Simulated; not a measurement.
# Bands by layer and vacuum level of monolayer MgCl2, part 3 of 4

How far below the vacuum do the levels of monolayer MgCl2 lie, and where along the normal do they sit?

DFT, PBEsol, plane-wave PAW, default files, scalar-relativistic.

So far, gap on the k-mesh (eV): step 2 (relaxation) 5.27; step 3 (layer-resolved bands, DOS and potential) 5.27.

### Step 4. Field of 0.05 V/Å

A field of 0.05 V/Å is put across the sheet, as a gate would, with the atoms held; the dipole correction keeps the images out.

Input file input.yaml:

```yaml
crystal:
  lattice:
    - [3.933483, 0.0, 0.0]
    - [0.0, 3.933483, 0.0]
    - [0.0, 0.0, 17.6619429046]
  atoms:
    - { symbol: Cl, position: [0.0, 0.5, 0.5738909483] }
    - { symbol: Mg, position: [0.5, 0.5, 0.5] }
    - { symbol: Cl, position: [0.5, 0.0, 0.4261090517] }
kpoints:
  mp_grid: { grid: [8, 8, 1] }
  band_path:
    path: [[0.5, 0.5, 0.0], [0.0, 0.0, 0.0], [0.5, 0.0, 0.0], [0.5, 0.5, 0.0]]
    npoints: 16
scf:
  occupations: { method: fermi_dirac, width: 0.02 }
  n_extra_bands: 8
hamiltonian:
  xc: pbesol
  pseudopotentials: { kind: paw }
output:
  forces: true
  write_potential: true
  volumetric_format: []
  fatbands: true
efield:
  axis: 3
  dipole_correction: true
  amplitude: 0.05
```

The run is started by

```sh
dft run input.yaml --threads 4 --pin off --max-ram 11264MiB --backend cpu --events-out ev --progress --plain --runs-dir out
```

Numbers of over 12 decimals in the logs are rounded to 6 here.

The program printed:

```text
[...]
Crystal: 3 atoms, lattice volume = 273.271 Å³
Basis set: ecut = 420 eV, 5379 PW (Γ), exchange–correlation on 54×54×240 points (8 copies of the dense FFT grid, shifted against one another)
Bands: 20, of which v1, the nominal top of the filled ones, is band 12 counted from 1 (11 counted from 0)
Symmetry: 4 space group operations
k-points: 25 of 64
[...]
SCF iter   1: F=—  HF=-4039.297318 eV  |F-HF|=—  |Δ(HF+E_count)|=         —  Δρ=1.67e-2  dr2=1.41e0  ethr=3.10e-3  p=0.017 e·Å  D=1.16e-2 V/Å  ΔV_dip=-0.20 eV  dr2_dipole=3.34e-5  V_vac-E_F(+/−)=6.34/5.78 eV  ⟨swp⟩=8.3  Hψ=3135  notcnv=0  defer=1
efield: sawtooth ramp at fractional position 0.9500 (placed from the atoms, in the widest stretch of the axis that holds none; the zero of the levels goes with the place), width 0.1000; the density the first Hamiltonian is built on has a dipole p = 0.017 e·Å; the dipole correction subtracts the counter field D = 1.16e-2 V/Å, which shifts the + side's vacuum level by -0.20 eV against the − side's; the planar-averaged density in the ramp window peaks in size at 9.0e-7 e/Å³
[...]
SCF iter   2: F=—  HF=-4038.871327 eV  |F-HF|=—  |Δ(HF+E_count)|=   4.26e-1  Δρ=6.71e-3  dr2=1.12e-1  ethr=3.10e-3  p=0.014 e·Å  D=9.08e-3 V/Å  ΔV_dip=-0.16 eV  dr2_dipole=1.14e-6  V_vac-E_F(+/−)=5.85/5.25 eV  ⟨swp⟩=2.0  Hψ=1004  notcnv=0  defer=83
[...]
SCF iter   8: F=-4038.876907 eV  HF=-4038.876907 eV  |F-HF|=1.23e-8  |Δ(HF+E_count)|=   3.75e-8  Δρ=1.71e-6  dr2=9.77e-9  ethr=4.17e-10  p=0.014 e·Å  D=9.23e-3 V/Å  ΔV_dip=-0.16 eV  dr2_dipole=4.01e-13  V_vac-E_F(+/−)=5.67/5.07 eV  ⟨swp⟩=17.5  Hψ=4023  notcnv=0
SCF 1 converged in 8 iterations: F = -4038.876907 eV  dr2 = 9.77e-9
[...]
efield: sawtooth ramp at fractional position 0.9500 (kept from the solve that this one continues, or follows in the run), width 0.1000; the density the first Hamiltonian is built on has a dipole p = 0.014 e·Å; the dipole correction subtracts the counter field D = 9.23e-3 V/Å, which shifts the + side's vacuum level by -0.16 eV against the − side's; the planar-averaged density in the ramp window peaks in size at 8.5e-7 e/Å³
[...]
SCF converged after 8 iterations
Free energy (F): -4038.876907 eV
[...]
Internal energy: -4038.876907 eV  (E = F + TS)
E sigma→0 (E₀):  -4038.876907 eV
Fermi energy:    -2.902573 eV
Dipole field:    D = 0.009229 V/Å  (p = 0.013938 e·Å, saw-weighted, corrected)
Work function:   not extracted (applied field tilts the vacuum); planar V_es + V_field profile in the machine report
Levels:          The Fermi level and band energies are counted from a zero that moves with the ramp; work functions are not
[...]
--- Forces (eV/Å), atoms counted from 1 ---
  atom   1  Cl     0.00000000     0.00000000     0.00152357
  atom   2  Mg     0.00000000     0.00000000     0.03073297
  atom   3  Cl     0.00000000     0.00000000    -0.03225898
  max |Σ_I F_I| component: 2.43e-6 eV/Å
--- Band table (eV; the first three rows and the last of 25) ---
  k-point 0: bands = [... 8 lower, -6.8405, -6.1934, -5.6557, -5.6187, -0.2868, 0.8652, 2.1877, 2.4539, ... 4 higher]
  k-point 1: bands = [... 8 lower, -6.8184, -6.1875, -5.7250, -5.6446, 0.0077, 1.0987, 2.3236, 2.5886, ... 4 higher]
  k-point 2: bands = [... 8 lower, -6.7638, -6.2916, -5.8646, -5.6180, 0.6245, 1.6899, 2.7007, 2.9764, ... 4 higher]
  k-point 24: bands = [... 8 lower, -6.8613, -6.4894, -6.4465, -5.9841, 1.4663, 1.4961, 2.8816, 4.0691, ... 4 higher]
```

It took 7.7 s on 4 threads of Arm Neoverse V2, shared host; peak memory 0.51 GiB.

This step gave:

| Property | Result |
| --- | --- |
| free energy | -4038.8769 eV |
| Fermi energy | -2.903 eV |
| symmetry operations | 4 |
| gap on the k-mesh | 5.253 eV |
| gap on the path | 5.253 eV |
| least direct gap on the path | 5.332 eV |
| valence top on path | 0 eV |
| dipole of the cell along the normal | 0.014 e*A |

The electronic bands at the labelled points (eV, zero at the valence-band maximum; v1 is the highest filled band, c1 the lowest empty one):

| point | v4 | v3 | v2 | v1 |
| --- | --- | --- | --- | --- |
| M | -1.32 | -0.95 | -0.91 | -0.44 |
| Γ | -1.30 | -0.65 | -0.12 | -0.08 |
| X | -1.18 | -0.83 | -0.46 | 0.00 |
| M | -1.32 | -0.95 | -0.91 | -0.44 |

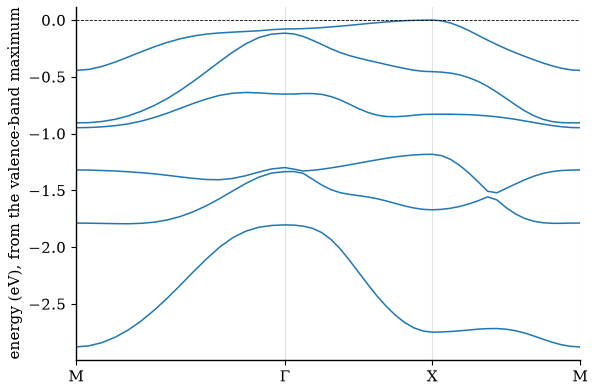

Electronic bands along the path.

Side by side:

| quantity | this run | base run | difference |
| --- | --- | --- | --- |
| gap on the k-mesh (eV) | 5.2533 | 5.2749 | -0.0216 |

### Step 5. Field of 0.1 V/Å

A field of 0.1 V/Å is put across the sheet, as a gate would, with the atoms held; the dipole correction keeps the images out.

Edit input.yaml of step 4 so:

```diff
@@ -28,2 +28,2 @@
   dipole_correction: true
-  amplitude: 0.05
+  amplitude: 0.1
```

The program printed:

```text
[...]
Crystal: 3 atoms, lattice volume = 273.271 Å³
Basis set: ecut = 420 eV, 5379 PW (Γ), exchange–correlation on 54×54×240 points (8 copies of the dense FFT grid, shifted against one another)
Bands: 20, of which v1, the nominal top of the filled ones, is band 12 counted from 1 (11 counted from 0)
Symmetry: 4 space group operations
k-points: 25 of 64
[...]
SCF iter   1: F=—  HF=-4039.298498 eV  |F-HF|=—  |Δ(HF+E_count)|=         —  Δρ=1.67e-2  dr2=1.41e0  ethr=3.10e-3  p=0.035 e·Å  D=2.32e-2 V/Å  ΔV_dip=-0.41 eV  dr2_dipole=1.33e-4  V_vac-E_F(+/−)=6.61/5.48 eV  ⟨swp⟩=8.3  Hψ=3174  notcnv=0  defer=1
[...]
SCF iter   8: F=-4038.877952 eV  HF=-4038.877952 eV  |F-HF|=7.37e-9  |Δ(HF+E_count)|=   5.95e-8  Δρ=2.02e-6  dr2=1.77e-8  ethr=4.17e-10  p=0.028 e·Å  D=1.85e-2 V/Å  ΔV_dip=-0.33 eV  dr2_dipole=2.73e-12  V_vac-E_F(+/−)=5.95/4.75 eV  ⟨swp⟩=17.6  Hψ=4041  notcnv=0
SCF 1 converged in 8 iterations: F = -4038.877952 eV  dr2 = 1.77e-8
[...]
SCF converged after 8 iterations
Free energy (F): -4038.877952 eV
[...]
Internal energy: -4038.877952 eV  (E = F + TS)
E sigma→0 (E₀):  -4038.877952 eV
Fermi energy:    -2.894984 eV
Dipole field:    D = 0.018459 V/Å  (p = 0.027876 e·Å, saw-weighted, corrected)
Work function:   not extracted (applied field tilts the vacuum); planar V_es + V_field profile in the machine report
[...]
--- Forces (eV/Å), atoms counted from 1 ---
  atom   1  Cl     0.00000000     0.00000000    -0.01359887
  atom   2  Mg     0.00000000     0.00000000     0.06146554
  atom   3  Cl     0.00000000     0.00000000    -0.04787137
  max |Σ_I F_I| component: 4.71e-6 eV/Å
--- Band table (eV; the first three rows and the last of 25) ---
  k-point 0: bands = [... 8 lower, -6.8231, -6.1925, -5.6742, -5.6003, -0.2894, 0.8656, 2.0424, 2.5712, ... 4 higher]
  k-point 1: bands = [... 8 lower, -6.8008, -6.1831, -5.7094, -5.6634, 0.0089, 1.0929, 2.1853, 2.7033, ... 4 higher]
  k-point 2: bands = [... 8 lower, -6.7454, -6.2774, -5.8585, -5.6377, 0.6360, 1.6626, 2.6018, 3.0675, ... 4 higher]
  k-point 24: bands = [... 8 lower, -6.8631, -6.5111, -6.4252, -5.9828, 1.4509, 1.5106, 2.8806, 4.0674, ... 4 higher]
```

Run time: 7.8 s. Hardware: 4 threads; peak memory 0.51 GiB.

This step gave:

```
free energy                         : -4038.8780 eV
Fermi energy                        : -2.895 eV
gap on the k-mesh                   : 5.230 eV
gap on the path                     : 5.230 eV
least direct gap on the path        : 5.311 eV
dipole of the cell along the normal : 0.028 e*A
```

The electronic bands at the labelled points (eV, zero at the valence-band maximum; v1 is the highest filled band, c1 the lowest empty one):

| point | v4 | v3 | v2 | v1 |
| --- | --- | --- | --- | --- |
| M | -1.34 | -0.99 | -0.91 | -0.46 |
| Γ | -1.30 | -0.67 | -0.15 | -0.08 |
| X | -1.22 | -0.87 | -0.47 | 0.00 |
| M | -1.34 | -0.99 | -0.91 | -0.46 |

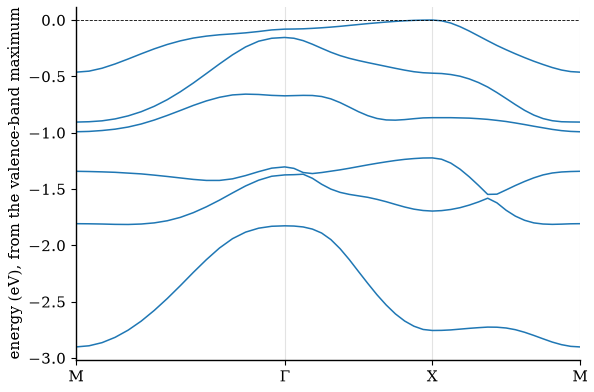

Electronic bands along the path.

Side by side:

| quantity | this run | base run | difference |
| --- | --- | --- | --- |
| gap on the k-mesh (eV) | 5.2302 | 5.2749 | -0.0448 |

The two runs differ clearly in the gap on the k-mesh: 5.23 eV against 5.27 eV.

### Step 6. Field of 0.2 V/Å

A field of 0.2 V/Å is put across the sheet, as a gate would, with the atoms held; the dipole correction keeps the images out.

Edit input.yaml of step 5 so:

```diff
@@ -28,2 +28,2 @@
   dipole_correction: true
-  amplitude: 0.1
+  amplitude: 0.2
```

The program printed:

```text
[...]
Crystal: 3 atoms, lattice volume = 273.271 Å³
Basis set: ecut = 420 eV, 5379 PW (Γ), exchange–correlation on 54×54×240 points (8 copies of the dense FFT grid, shifted against one another)
Bands: 20, of which v1, the nominal top of the filled ones, is band 12 counted from 1 (11 counted from 0)
Symmetry: 4 space group operations
k-points: 25 of 64
[...]
SCF iter   1: F=—  HF=-4039.303152 eV  |F-HF|=—  |Δ(HF+E_count)|=         —  Δρ=1.67e-2  dr2=1.41e0  ethr=3.10e-3  p=0.070 e·Å  D=4.63e-2 V/Å  ΔV_dip=-0.82 eV  dr2_dipole=5.30e-4  V_vac-E_F(+/−)=7.14/4.89 eV  ⟨swp⟩=8.3  Hψ=3175  notcnv=0
[...]
SCF iter   8: F=-4038.882134 eV  HF=-4038.882134 eV  |F-HF|=8.42e-9  |Δ(HF+E_count)|=   1.46e-7  Δρ=1.78e-6  dr2=1.05e-8  ethr=4.17e-10  p=0.056 e·Å  D=3.69e-2 V/Å  ΔV_dip=-0.65 eV  dr2_dipole=1.95e-13  V_vac-E_F(+/−)=6.51/4.10 eV  ⟨swp⟩=17.8  Hψ=4044  notcnv=0
SCF 1 converged in 8 iterations: F = -4038.882134 eV  dr2 = 1.05e-8
[...]
SCF converged after 8 iterations
Free energy (F): -4038.882134 eV
[...]
Internal energy: -4038.882134 eV  (E = F + TS)
E sigma→0 (E₀):  -4038.882134 eV
Fermi energy:    -2.880671 eV
Dipole field:    D = 0.036920 V/Å  (p = 0.055755 e·Å, saw-weighted, corrected)
Work function:   not extracted (applied field tilts the vacuum); planar V_es + V_field profile in the machine report
[...]
--- Forces (eV/Å), atoms counted from 1 ---
  atom   1  Cl     0.00000000     0.00000000    -0.04347656
  atom   2  Mg     0.00000000     0.00000000     0.12291072
  atom   3  Cl     0.00000000     0.00000000    -0.07943916
  max |Σ_I F_I| component: 5.00e-6 eV/Å
--- Band table (eV; the first three rows and the last of 25) ---
  k-point 0: bands = [... 8 lower, -6.7894, -6.1890, -5.7112, -5.5636, -0.3001, 0.8670, 1.7313, 2.7381, ... 4 higher]
  k-point 1: bands = [... 8 lower, -6.7664, -6.1733, -5.7011, -5.6778, 0.0052, 1.0805, 1.8869, 2.8550, ... 4 higher]
  k-point 2: bands = [... 8 lower, -6.7093, -6.2492, -5.8448, -5.6772, 0.6541, 1.5974, 2.3682, 3.1359, ... 4 higher]
  k-point 24: bands = [... 8 lower, -6.8700, -6.5551, -6.3835, -5.9780, 1.4192, 1.5385, 2.8768, 4.0602, ... 4 higher]
```

Run time: 7.9 s. Hardware: 4 threads; peak memory 0.51 GiB.

This step gave:

```
free energy                         : -4038.8821 eV
Fermi energy                        : -2.881 eV
gap on the k-mesh                   : 5.179 eV
gap on the path                     : 5.179 eV
least direct gap on the path        : 5.263 eV
dipole of the cell along the normal : 0.056 e*A
```

The electronic bands at the labelled points (eV, zero at the valence-band maximum; v1 is the highest filled band, c1 the lowest empty one):

| point | v4 | v3 | v2 | v1 |
| --- | --- | --- | --- | --- |
| M | -1.39 | -1.08 | -0.90 | -0.50 |
| Γ | -1.31 | -0.71 | -0.23 | -0.08 |
| X | -1.30 | -0.94 | -0.50 | 0.00 |
| M | -1.39 | -1.08 | -0.90 | -0.50 |

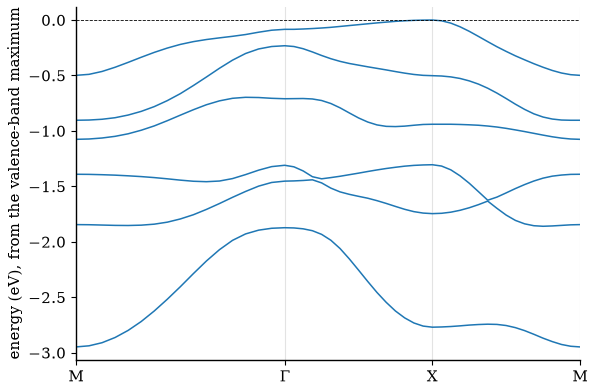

Electronic bands along the path.

The two runs compared:

| quantity | this run | base run | difference |
| --- | --- | --- | --- |
| gap on the k-mesh (eV) | 5.1790 | 5.2749 | -0.0959 |

The two runs differ clearly in the gap on the k-mesh: 5.18 eV against 5.27 eV.

### Step 7. Field of 0.3 V/Å

A field of 0.3 V/Å is put across the sheet, as a gate would, with the atoms held; the dipole correction keeps the images out.

Edit input.yaml of step 6 so:

```diff
@@ -28,2 +28,2 @@
   dipole_correction: true
-  amplitude: 0.2
+  amplitude: 0.3
```

The program printed:

```text
[...]
Crystal: 3 atoms, lattice volume = 273.271 Å³
Basis set: ecut = 420 eV, 5379 PW (Γ), exchange–correlation on 54×54×240 points (8 copies of the dense FFT grid, shifted against one another)
Bands: 20, of which v1, the nominal top of the filled ones, is band 12 counted from 1 (11 counted from 0)
Symmetry: 4 space group operations
k-points: 25 of 64
[...]
SCF iter   1: F=—  HF=-4039.310921 eV  |F-HF|=—  |Δ(HF+E_count)|=         —  Δρ=1.67e-2  dr2=1.42e0  ethr=3.10e-3  p=0.105 e·Å  D=6.95e-2 V/Å  ΔV_dip=-1.23 eV  dr2_dipole=1.19e-3  V_vac-E_F(+/−)=7.67/4.30 eV  ⟨swp⟩=8.2  Hψ=3189  notcnv=0  defer=1
[...]
SCF iter   8: F=-4038.889104 eV  HF=-4038.889104 eV  |F-HF|=9.08e-9  |Δ(HF+E_count)|=   1.99e-7  Δρ=1.69e-6  dr2=8.12e-9  ethr=4.17e-10  p=0.084 e·Å  D=5.54e-2 V/Å  ΔV_dip=-0.98 eV  dr2_dipole=7.14e-12  V_vac-E_F(+/−)=7.07/3.46 eV  ⟨swp⟩=18.1  Hψ=4103  notcnv=0
SCF 1 converged in 8 iterations: F = -4038.889104 eV  dr2 = 8.12e-9
[...]
SCF converged after 8 iterations
Free energy (F): -4038.889104 eV
[...]
Internal energy: -4038.889104 eV  (E = F + TS)
E sigma→0 (E₀):  -4038.889104 eV
Fermi energy:    -2.870312 eV
Dipole field:    D = 0.055392 V/Å  (p = 0.083653 e·Å, saw-weighted, corrected)
Work function:   not extracted (applied field tilts the vacuum); planar V_es + V_field profile in the machine report
[...]
--- Forces (eV/Å), atoms counted from 1 ---
  atom   1  Cl     0.00000000     0.00000000    -0.07276210
  atom   2  Mg     0.00000000     0.00000000     0.18432955
  atom   3  Cl     0.00000000     0.00000000    -0.11157687
  max |Σ_I F_I| component: 9.42e-6 eV/Å
--- Band table (eV; the first three rows and the last of 25) ---
  k-point 0: bands = [... 8 lower, -6.7572, -6.1833, -5.7481, -5.5271, -0.3185, 0.8676, 1.3977, 2.6616, ... 4 higher]
  k-point 1: bands = [... 8 lower, -6.7335, -6.1621, -5.7387, -5.6458, -0.0075, 1.0626, 1.5688, 2.7703, ... 4 higher]
  k-point 2: bands = [... 8 lower, -6.6743, -6.2211, -5.8292, -5.7168, 0.6637, 1.5059, 2.1147, 3.0315, ... 4 higher]
  k-point 24: bands = [... 8 lower, -6.8813, -6.5999, -6.3424, -5.9700, 1.3864, 1.5652, 2.8704, 4.0477, ... 4 higher]
```

Run time: 8 s. Hardware: 4 threads; peak memory 0.51 GiB.

Numbers from this step:

```
free energy                         : -4038.8891 eV
Fermi energy                        : -2.870 eV
gap on the k-mesh                   : 5.121 eV
gap on the path                     : 5.121 eV
least direct gap on the path        : 5.209 eV
dipole of the cell along the normal : 0.084 e*A
```

(Part 3 of 4 ends here.)

[Logs are printed without paths, hosts, clocks, repeated set-up lines and the standing remarks that a program may print on its own settings, such as how far it seeks lower states.]

[Hosts, paths, dates, database ids (printed as entryN), source tags and the programs' standing remarks are cut or masked in the printed files.]

[Maps of the electrostatic potential energy from the program leave out the sawtooth potential of an applied field or a dipole correction, so their vacuum need not be flat; work functions include it.]
